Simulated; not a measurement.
# Relaxation around an F vacancy in KCaF₃

An F vacancy in KCaF₃, a crystal with space group Pnma: charge state −1, in a supercell of 39 atoms. The atoms were relaxed with r²SCAN.

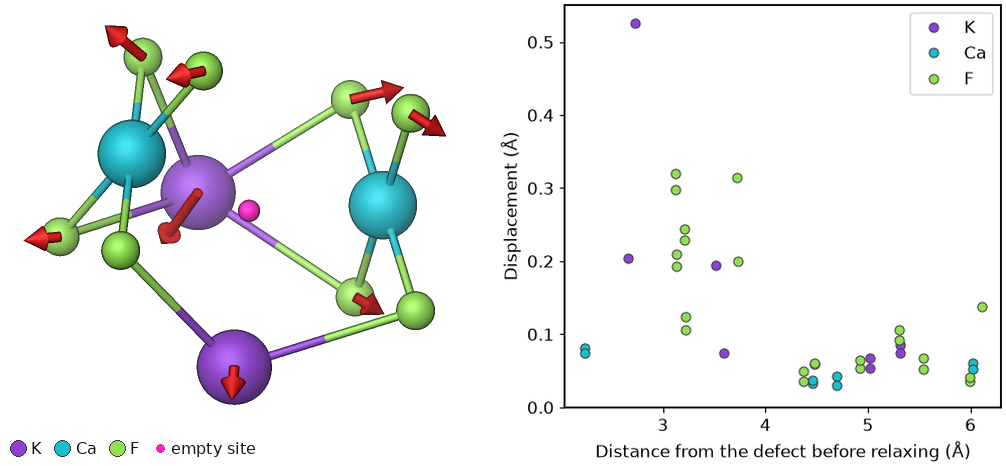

Left: the surroundings of the defect before relaxing, with arrows 3 times as long as the displacements. Right: how far each atom moves.

The nearest neighbours of the empty site are two Ca. Their distance from it shrinks from 2.24 to 2.20 Å on average. Most of their motion is sideways. The largest displacement is 0.53 Å; beyond 4.4 Å, half the shortest distance between a defect and its periodic image, no atom moves by more than 0.14 Å.

Measured cost: 39 s on 4 threads of Arm Neoverse V2, shared host (relaxation of atoms, r2SCAN, K8Ca8F23, 39 atoms, charge -1, k-mesh 1×1×1, cutoff 500 eV).
